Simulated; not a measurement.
## Run report: CH₃BSSi, single-point calculation

The run: single-point calculation of CH₃BSSi. Method and program: RKS r2SCAN-D4/def2-TZVPP.

The geometry is a minimum found at another level. The geometry comes from this level: PBE0-D4/def2-TZVP.

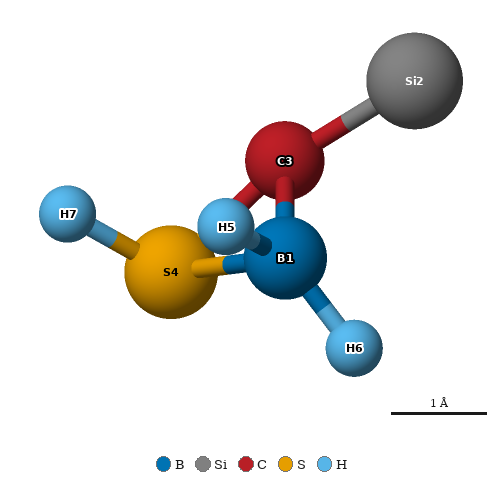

Fig. 1: The input geometry (ball-and-stick view, seen at a tilt; atoms are numbered from 1 in the order of the input).

Input file
```yaml
crystal:
  periodic: [false, false, false]
  atoms:
    - {symbol: B, position_ang: [-0.576882, 0.446839, 0.011134]}
    - {symbol: Si, position_ang: [1.399908, 1.156214, 1.343823]}
    - {symbol: C, position_ang: [0.887891, -0.205201, 0.547849]}
    - {symbol: S, position_ang: [-0.012537, -1.454965, -0.149720]}
    - {symbol: H, position_ang: [-0.606048, 0.961955, -1.069668]}
    - {symbol: H, position_ang: [-1.512434, 0.515000, 0.752803]}
    - {symbol: H, position_ang: [0.420112, -1.419832, -1.436220]}
basis:
  gaussian: {orbitals: def2-TZVPP}
hamiltonian: {xc: r2scan, dispersion: d4}
```

Run on 2 threads of Arm Neoverse V2, 23 GiB of memory available, shared host.

Launched with:
```bash
dft run in.yaml --threads 2 --pin off --events-out ev --progress --plain --max-ram 4352MiB
```

The program's output
```
Functional definition: r2SCAN
  name "r2SCAN"
  cite "Furness, Kaplan, Ning, Perdew & Sun, J. Phys. Chem. Lett. 11, 8208 (2020) doi:10.1021/acs.jpclett.0c02405"
  cite "Furness, Kaplan, Ning, Perdew & Sun, J. Phys. Chem. Lett. 11, 9248 (2020) doi:10.1021/acs.jpclett.0c03077"
  parent r2scan
  parameter k0 = 0.174
  parameter k1 = 0.065
  parameter a1 = 4.9479
  exchange = r2scan_x(k0 = k0, k1 = k1, a1 = a1)
  correlation = r2scan_c
1098 factors; their error is unknown
mean field evaluation 1: about -20457.5312 eV, gradient 7.2e1 eV
mean field evaluation 2: about -20382.1458 eV, gradient 1.5e2 eV
mean field evaluation 4: about -20467.3812 eV, gradient 3.3e1 eV
mean field evaluation 8: about -20470.9514 eV, gradient 1.6e-1 eV
mean field evaluation 16: about -20470.9257 eV, gradient 2.7e-4 eV
mean field -20470.92566770 eV, -752.2926425962 hartree, gradient 4.4e-5 eV, S^2 0.000000; 0 other end points of the search recorded, 0 dependent functions left out
reference -20470.92567919 eV, -752.2926430184 hartree; 22, 22 occupied and 166, 166 virtual orbitals, 1098 factors
Total energy: -20470.97028993 eV, -752.2942824330 hartree
```

Key numbers

| quantity | value |
| --- | --- |
| outcome | converged |
| total energy | −20470.9703 eV |
| mean-field energy | −20470.9257 eV |
| dispersion energy | −0.0446 eV |
| SCF solution under orbital rotations | stable |
| wall time | 4.6 s (CPU time 8.7 s) |
| peak memory | 0.23 GiB |
